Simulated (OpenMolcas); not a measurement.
**Multiconfigurational calculation for V²⁺**

- system: V²⁺, among 6 point charges of −2 e at 1.7 Å, octahedron (Oh), whose field is part of the energies.
- method: state-averaged CASSCF, active space 3 electrons in the shell 3d, basis ANO-RCC-VDZP, DKH2 scalar Hamiltonian, spin-orbit coupling by RASSI with atomic mean-field integrals (OpenMolcas)

### Input file
```
&GATEWAY
Coord
1

V 0.0 0.0 0.0
Basis=ANO-RCC-VDZP
Group=XYZ
NoMove
AngMom=0.0 0.0 0.0
AMFI
XField
3 Angstrom 0
1.700000 0.000000 0.000000 -2.000000
0.000000 1.700000 0.000000 -2.000000
0.000000 0.000000 1.700000 -2.000000
&SEWARD
&RASSCF
FileOrb=start.orb
Symmetry=1
Spin=4
nActEl=3 0 0
Inactive=3 6
Ras2=5 0
CIRoot=10 10 1
SDav=10
CIMx=300
Iter=120 100
PrWF=0.3
OrbListing=Nothing
MaxOrb=0
SupSym
1
10 4 5 6 7 8 11 12 13 14 15
0
>>> COPY $Project.JobIph JOB001
&RASSCF
FileOrb=start.orb
Symmetry=1
Spin=2
nActEl=3 0 0
Inactive=3 6
Ras2=5 0
CIRoot=40 40 1
SDav=40
CIMx=300
Iter=120 100
PrWF=0.3
OrbListing=Nothing
MaxOrb=0
SupSym
1
10 4 5 6 7 8 11 12 13 14 15
0
>>> COPY $Project.JobIph JOB002
&RASSI
NrOfJobIphs=2 10 40
1 2 3 4 5 6 7 8 9 10
1 2 3 4 5 6 7 8 9 10 11 12 13 14 15 16 17 18 19 20 21 22 23 24 25 26 27
28 29 30 31 32 33 34 35 36 37 38 39 40
IphNames
JOB001
JOB002
EJob
SpinOrbit
DIPRint=1.0
SOCoupling=1000.0
Subsets=2
Property=9
'ANGMOM' 1 'ANGMOM' 2 'ANGMOM' 3 'MLTPL  1' 1 'MLTPL  1' 2 'MLTPL  1' 3
'AMFI' 1 'AMFI' 2 'AMFI' 3
SOProperty=3
'ANGMOM' 1 'ANGMOM' 2 'ANGMOM' 3
```

The file start.orb holds starting orbitals from an earlier step. A driver script formed the levels outside the program, from RASSI's spin-orbit matrix and the active-space energies, averaged over the components of each term or state.

Hardware: 1 thread of Arm Neoverse V1, 24 GiB of memory available, shared host.

Launched with:
```bash
OMP_NUM_THREADS=1 MOLCAS_MEM=1689 MOLCAS_PROJECT=a pymolcas a.inp > a.log  # once for each step of the input, in one work folder
```

### Log (extracts)
```
--- SEWARD ---
Basis set label: V.ANO-RCC...5S4P2D1F.

      Electronic valence basis set:
      ------------------
      Associated Effective Charge  23.000000 au
      Associated Actual Charge     23.000000 au
      Nuclear Model: Point charge

      Shell  nPrim  nBasis  Cartesian Spherical Contaminant
         s      21       5        X
         p      15       4        X
         d      10       2                 X
         f       6       1                 X
                  Relativistic Douglas-Kroll-Hess integrals:
                    - DKH order of Hamiltonian: 2
                    - DKH order of Properties : 0
                  Atomic mean-field integrals
--- RASSCF ---
Wave function specifications:
      -----------------------------

      Number of closed shell electrons          18
      Number of electrons in active shells       3
      Max number of holes in RAS1 space          0
      Max nr of electrons in RAS3 space          0
      Number of inactive orbitals                9
      Number of active orbitals                  5
      Number of secondary orbitals              20
      Spin quantum number                      1.5
      State symmetry                             1
Orbital specifications:
      -----------------------

      Symmetry species                           1   2
                                                ag  au
      Frozen orbitals                            0   0
      Inactive orbitals                          3   6
      Active orbitals                            5   0
      RAS1 orbitals                              0   0
      RAS2 orbitals                              5   0
      RAS3 orbitals                              0   0
      Secondary orbitals                         7  13
      Deleted orbitals                           0   0
      Number of basis functions                 15  19
      Number of CSFs                            10
      Number of root(s) required                10
      Iter CI   SX   CI       RASSCF       Energy    max ROT     max BLB   max BLB  Level Ln srch  Step   QN
          iter iter root      energy       change     param      element    value   shift minimum  type update
 Nr of preliminary CI iterations:   1
        1   1    7    0  -954.90489431    0.00E+00  -1.51E-01*   6  12 2 -1.27E-01*  0.22   0.00    SX    NO
        2   1    7    0  -954.94464737   -3.98E-02*  7.93E-02    6  12 2  3.01E-02*  0.22   0.00    SX    NO
        3   1    6    0  -954.95189816   -7.25E-03* -3.17E-02    5  11 2 -3.54E-02*  0.17   0.00    SX    NO
        4   1    6    0  -954.95306562   -1.17E-03*  1.80E-02    4  10 2  1.21E-02*  0.18   0.00    SX    NO
        5   1    6    0  -954.95330488   -2.39E-04* -4.57E-03    5  11 2 -1.12E-02*  0.16   0.69    QN   YES
        6   1    5    0  -954.95339543   -9.06E-05*  9.25E-04    6  12 2 -1.44E-03*  0.17   1.10    QN   YES
        7   1    5    0  -954.95339841   -2.98E-06*  3.34E-04    4  10 2 -1.33E-04*  0.17   1.19    QN   YES
        8   1    4    0  -954.95339854   -1.29E-07*  1.82E-05    8  15 1 -1.04E-05   0.17   1.04    QN   YES
        9   1    3    0  -954.95339854   -8.15E-10   4.01E-06    8  15 1 -1.56E-06   0.17   1.11    QN   YES
      Convergence after  9 iterations
       10   1    3    0  -954.95339854   -1.47E-11   4.01E-06    4   7 2  2.76E-07   0.17   1.11    QN   YES
      Natural orbitals and occupation numbers for root  1
      sym 1:   1.000000   1.000000  -0.000000   1.000000   0.000000
      Natural orbitals and occupation numbers for root  2
      sym 1:   0.992224   0.007776   0.007776   0.992224   1.000000
      Natural orbitals and occupation numbers for root  3
      sym 1:   1.000000   0.993231   0.993231   0.006769   0.006769
::    RASSCF root number  1 Total energy:   -955.05862742
::    RASSCF root number  2 Total energy:   -954.99312454
::    RASSCF root number  3 Total energy:   -954.99312454
::    RASSCF root number  4 Total energy:   -954.99312454
::    RASSCF root number  5 Total energy:   -954.95400614
::    RASSCF root number  6 Total energy:   -954.95400614
::    RASSCF root number  7 Total energy:   -954.95400614
::    RASSCF root number  8 Total energy:   -954.87798864
::    RASSCF root number  9 Total energy:   -954.87798864
::    RASSCF root number 10 Total energy:   -954.87798864
--- RASSCF ---
Wave function specifications:
      -----------------------------

      Number of closed shell electrons          18
      Number of electrons in active shells       3
      Max number of holes in RAS1 space          0
      Max nr of electrons in RAS3 space          0
      Number of inactive orbitals                9
      Number of active orbitals                  5
      Number of secondary orbitals              20
      Spin quantum number                      0.5
      State symmetry                             1
Orbital specifications:
      -----------------------

      Symmetry species                           1   2
                                                ag  au
      Frozen orbitals                            0   0
      Inactive orbitals                          3   6
      Active orbitals                            5   0
      RAS1 orbitals                              0   0
      RAS2 orbitals                              5   0
      RAS3 orbitals                              0   0
      Secondary orbitals                         7  13
      Deleted orbitals                           0   0
      Number of basis functions                 15  19
      Number of CSFs                            40
      Number of root(s) required                40
      Iter CI   SX   CI       RASSCF       Energy    max ROT     max BLB   max BLB  Level Ln srch  Step   QN
          iter iter root      energy       change     param      element    value   shift minimum  type update
 Nr of preliminary CI iterations:   1
        1   1    4    0  -954.86646128    0.00E+00  -3.22E-02    6  13 1 -1.37E-02*  0.13   0.00    SX    NO
        2   1    6    0  -954.86742300   -9.62E-04* -1.37E-02    4  12 2 -1.90E-02*  0.11   0.00    SX    NO
        3   1    6    0  -954.86755300   -1.30E-04*  1.04E-02    4  12 2  9.48E-03*  0.12   0.00    SX    NO
        4   1    6    0  -954.86760570   -5.27E-05*  7.51E-03    4  12 2 -8.03E-03*  0.12   0.00    SX    NO
        5   1    6    0  -954.86763290   -2.72E-05*  3.15E-03    4  12 2  5.66E-03*  0.12   0.58    LS   YES
        6   1    4    0  -954.86766525   -3.23E-05* -1.29E-04    4  12 2 -7.60E-05   0.12   1.01    QN   YES
        7   1    4    0  -954.86766529   -3.95E-08* -2.99E-05    4  12 2 -3.63E-05   0.12   1.26    QN   YES
        8   1    3    0  -954.86766529   -2.19E-09  -1.06E-06    4   9 2  1.62E-06   0.12   1.01    QN   YES
      Convergence after  8 iterations
        9   1    3    0  -954.86766529   -3.41E-12  -1.06E-06    4   9 2  2.48E-07   0.12   1.01    QN   YES
      Natural orbitals and occupation numbers for root  1
      sym 1:   0.969274   0.999957   0.030747   0.995327   0.004695
      Natural orbitals and occupation numbers for root  2
      sym 1:   1.007098   0.976415   0.004695   0.981045   0.030747
      Natural orbitals and occupation numbers for root  3
      sym 1:   0.980212   0.996243   0.009019   0.998919   0.015606
::    RASSCF root number  1 Total energy:   -954.99892478
::    RASSCF root number  2 Total energy:   -954.99892478
::    RASSCF root number  3 Total energy:   -954.99568176
::    RASSCF root number  4 Total energy:   -954.99568176
::    RASSCF root number  5 Total energy:   -954.99568176
::    RASSCF root number  6 Total energy:   -954.96980669
::    RASSCF root number  7 Total energy:   -954.96980669
::    RASSCF root number  8 Total energy:   -954.96980669
::    RASSCF root number  9 Total energy:   -954.94311048
::    RASSCF root number 10 Total energy:   -954.92808134
::    RASSCF root number 11 Total energy:   -954.92808134
::    RASSCF root number 12 Total energy:   -954.92808134
::    RASSCF root number 13 Total energy:   -954.92436095
::    RASSCF root number 14 Total energy:   -954.92436095
::    RASSCF root number 15 Total energy:   -954.92436095
::    RASSCF root number 16 Total energy:   -954.92332421
::    RASSCF root number 17 Total energy:   -954.92332421
::    RASSCF root number 18 Total energy:   -954.89591302
::    RASSCF root number 19 Total energy:   -954.89591302
::    RASSCF root number 20 Total energy:   -954.89591302
::    RASSCF root number 21 Total energy:   -954.87493138
::    RASSCF root number 22 Total energy:   -954.87493138
::    RASSCF root number 23 Total energy:   -954.87493138
::    RASSCF root number 24 Total energy:   -954.86938329
::    RASSCF root number 25 Total energy:   -954.82864547
::    RASSCF root number 26 Total energy:   -954.82864547
::    RASSCF root number 27 Total energy:   -954.82703961
::    RASSCF root number 28 Total energy:   -954.82703961
::    RASSCF root number 29 Total energy:   -954.82703961
::    RASSCF root number 30 Total energy:   -954.80500440
--- RASSI ---
SPIN-FREE ENERGIES:
  (Shifted by EMIN (a.u.) =       -955.0586274181)

 SF State       Relative EMIN(au)   Rel lowest level(eV)    D:o, cm**(-1)      L_eff

     1             0.0000000000        0.0000000000              0.0000         2.8
    11             0.0597026428        1.6245916738          13103.2155         3.8
    12             0.0597026428        1.6245916738          13103.2155         3.8
    13             0.0629456568        1.7128385794          13814.9748         3.8
    14             0.0629456568        1.7128385794          13814.9748         3.8
    15             0.0629456568        1.7128385794          13814.9748         3.8
     2             0.0655028758        1.7824240532          14376.2195         2.8
     3             0.0655028758        1.7824240532          14376.2195         2.8
     4             0.0655028758        1.7824240532          14376.2195         2.8
    16             0.0888207291        2.4169351656          19493.8968         3.4
    17             0.0888207291        2.4169351656          19493.8968         3.4
    18             0.0888207291        2.4169351656          19493.8968         3.4
     5             0.1046212785        2.8468900176          22961.7165         2.0
     6             0.1046212785        2.8468900176          22961.7165         2.0
     7             0.1046212785        2.8468900176          22961.7165         2.0
    19             0.1155169397        3.1433760640          25353.0378         3.8
    20             0.1305460759        3.5523396942          28651.5519         3.9
    21             0.1305460759        3.5523396942          28651.5519         3.9
    22             0.1305460759        3.5523396942          28651.5519         3.9
    23             0.1342664714        3.6535768144          29468.0843         4.1
    24             0.1342664714        3.6535768144          29468.0843         4.1
    25             0.1342664714        3.6535768144          29468.0843         4.1
    26             0.1353032055        3.6817877852          29695.6211         3.6
    27             0.1353032055        3.6817877852          29695.6211         3.6
    28             0.1627143952        4.4276842554          35711.6819         3.4
    29             0.1627143952        4.4276842554          35711.6819         3.4
    30             0.1627143952        4.4276842554          35711.6819         3.4
    10             0.1806387787        4.9154315777          39645.6294         2.1
     9             0.1806387787        4.9154315777          39645.6294         2.1
     8             0.1806387787        4.9154315777          39645.6294         2.1
    31             0.1836960339        4.9986237316          40316.6193         2.6
    32             0.1836960339        4.9986237316          40316.6193         2.6
    33             0.1836960339        4.9986237316          40316.6193         2.6
    34             0.1892441277        5.1495950544          41534.2852         2.9
    35             0.2299819509        6.2581276968          50475.2039         2.4
    36             0.2299819509        6.2581276968          50475.2039         2.4
    37             0.2315878102        6.3018253525          50827.6493         4.4
    38             0.2315878102        6.3018253525          50827.6493         4.4
    39             0.2315878102        6.3018253525          50827.6493         4.4
    40             0.2536230151        6.9014338238          55663.8177         3.4
Eigenvalues of complex Hamiltonian:
   -----------------------------------
  (Shifted by EMIN (a.u.) =       -955.0586274181)

 SO State       Relative EMIN(au)   Rel lowest level(eV)    D:o, cm**(-1)     J-value

     1            -0.0000209064        0.0000000000              0.0000         2.5
     2            -0.0000209064        0.0000000000              0.0000         2.5
     3            -0.0000209064        0.0000000000              0.0000         2.7
     4            -0.0000209064        0.0000000000              0.0000         2.7
     5             0.0595671450        1.6214734801          13078.0656         3.3
     6             0.0595671450        1.6214734801          13078.0656         3.3
     7             0.0595671450        1.6214734801          13078.0656         2.7
     8             0.0595671450        1.6214734801          13078.0656         2.7
     9             0.0628005840        1.7094598395          13787.7234         3.4
    10             0.0628005840        1.7094598395          13787.7234         3.4
    11             0.0628005840        1.7094598393          13787.7234         3.1
    12             0.0628005840        1.7094598393          13787.7234         3.1
    13             0.0629737372        1.7141715765          13825.7262         2.9
    14             0.0629737372        1.7141715765          13825.7262         2.9
    15             0.0652787331        1.7768937122          14331.6143         2.4
    16             0.0652787331        1.7768937122          14331.6143         2.4
    17             0.0654272916        1.7809361937          14364.2191         2.7
    18             0.0654272916        1.7809361937          14364.2191         2.7
    19             0.0654272916        1.7809361937          14364.2191         2.4
    20             0.0654272916        1.7809361937          14364.2191         2.4
    21             0.0657218960        1.7889527881          14428.8773         2.8
    22             0.0657218960        1.7889527881          14428.8773         2.8
    23             0.0657596061        1.7899789309          14437.1537         2.6
    24             0.0657596061        1.7899789309          14437.1537         2.6
    25             0.0657596061        1.7899789309          14437.1537         3.0
    26             0.0657596061        1.7899789309          14437.1537         3.0
    27             0.0886624286        2.4131964806          19463.7422         2.7
    28             0.0886624286        2.4131964806          19463.7422         2.7
    29             0.0886624286        2.4131964804          19463.7422         2.6
    30             0.0886624286        2.4131964804          19463.7422         2.6
    31             0.0890856163        2.4247120054          19556.6212         2.9
    32             0.0890856163        2.4247120054          19556.6212         2.9
    33             0.1045490070        2.8454923027          22950.4432         2.4
    34             0.1045490070        2.8454923027          22950.4432         1.9
    35             0.1045490070        2.8454923027          22950.4432         1.8
    36             0.1045490070        2.8454923027          22950.4432         2.3
    37             0.1045681390        2.8460129092          22954.6422         2.1
    38             0.1045681390        2.8460129092          22954.6422         2.1
    39             0.1046956315        2.8494821585          22982.6235         2.1
    40             0.1046956315        2.8494821585          22982.6235         2.3
    41             0.1046956315        2.8494821585          22982.6235         2.0
Weights of the five most important spin-orbit-free states for each spin-orbit state.

 SO State  Total energy (au)           Spin-free states, spin, and weights
 -------------------------------------------------------------------------------------------------------
    1        -0.000021       1 1.5  0.9997    4 1.5  0.0001    3 1.5  0.0001    2 1.5  0.0000   18 0.5  0.0000
    2        -0.000021       1 1.5  0.9997    4 1.5  0.0001    3 1.5  0.0001    2 1.5  0.0000   17 0.5  0.0000
    3        -0.000021       1 1.5  0.9997    2 1.5  0.0001    4 1.5  0.0000    3 1.5  0.0000   16 0.5  0.0000
    4        -0.000021       1 1.5  0.9997    2 1.5  0.0001    3 1.5  0.0001   16 0.5  0.0000    4 1.5  0.0000
    5         0.059567      12 0.5  0.9800    4 1.5  0.0123    2 1.5  0.0039    3 1.5  0.0024   15 0.5  0.0005
    6         0.059567      12 0.5  0.9800    4 1.5  0.0123    2 1.5  0.0039    3 1.5  0.0024   15 0.5  0.0005
    7         0.059567      11 0.5  0.9800    3 1.5  0.0100    2 1.5  0.0085   13 0.5  0.0007   14 0.5  0.0002
    8         0.059567      11 0.5  0.9800    3 1.5  0.0100    2 1.5  0.0085   13 0.5  0.0007   14 0.5  0.0002
    9         0.062801      15 0.5  0.5084   14 0.5  0.4242   13 0.5  0.0499    4 1.5  0.0058    2 1.5  0.0053
   10         0.062801      15 0.5  0.5085   14 0.5  0.4242   13 0.5  0.0499    4 1.5  0.0058    2 1.5  0.0053
   11         0.062801      13 0.5  0.6051   14 0.5  0.2309   15 0.5  0.1466    3 1.5  0.0057    2 1.5  0.0056
   12         0.062801      13 0.5  0.6051   14 0.5  0.2308   15 0.5  0.1466    3 1.5  0.0057    2 1.5  0.0056
```

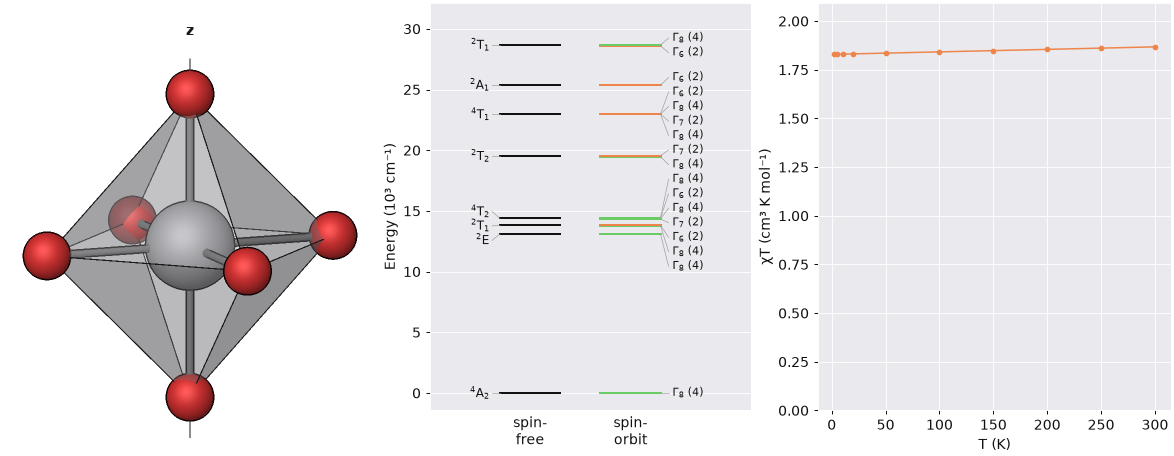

**Figure 1.** V²⁺ (3d³) among 6 point charges of −2 e at 1.7 Å, arranged as: octahedron (Oh), with its levels and susceptibility. Labels give the representation in O, Td, D4 or D3 as the site allows (double group for half-integer spin) where it could be assigned and, in brackets, the degeneracy; spin-free states, where drawn, share the zero of the spin-orbit levels. Powder susceptibility by Van Vleck's formula. The ground level is Γ₈, 4-fold degenerate, 100 % from states of spin multiplicity 4. The next level lies at 13,100 cm⁻¹ (Γ₈). The lowest spin-free state is ⁴A₂, from the free-ion F term; of the same spin there follow at 14,400 cm⁻¹ (⁴T₂) and 23,000 cm⁻¹ (⁴T₁) above it. χT is 1.83 cm³ K mol⁻¹ at 2 K and 1.87 at 300 K, an effective moment of 3.87 μB.

### Results in brief

- outcome: converged
- energy of the lowest spin-free term: −955.05863 hartree
- energy of the lowest spin-orbit level: −955.05865 hartree
- largest spread among components of a term: 0.0 cm⁻¹
- wall time: 11 s

### Notes

Without dynamic correlation the splittings between terms come out too large, often by 20 to 50 %. Caveats: point charges lack covalency, field too small at true ligand charges.
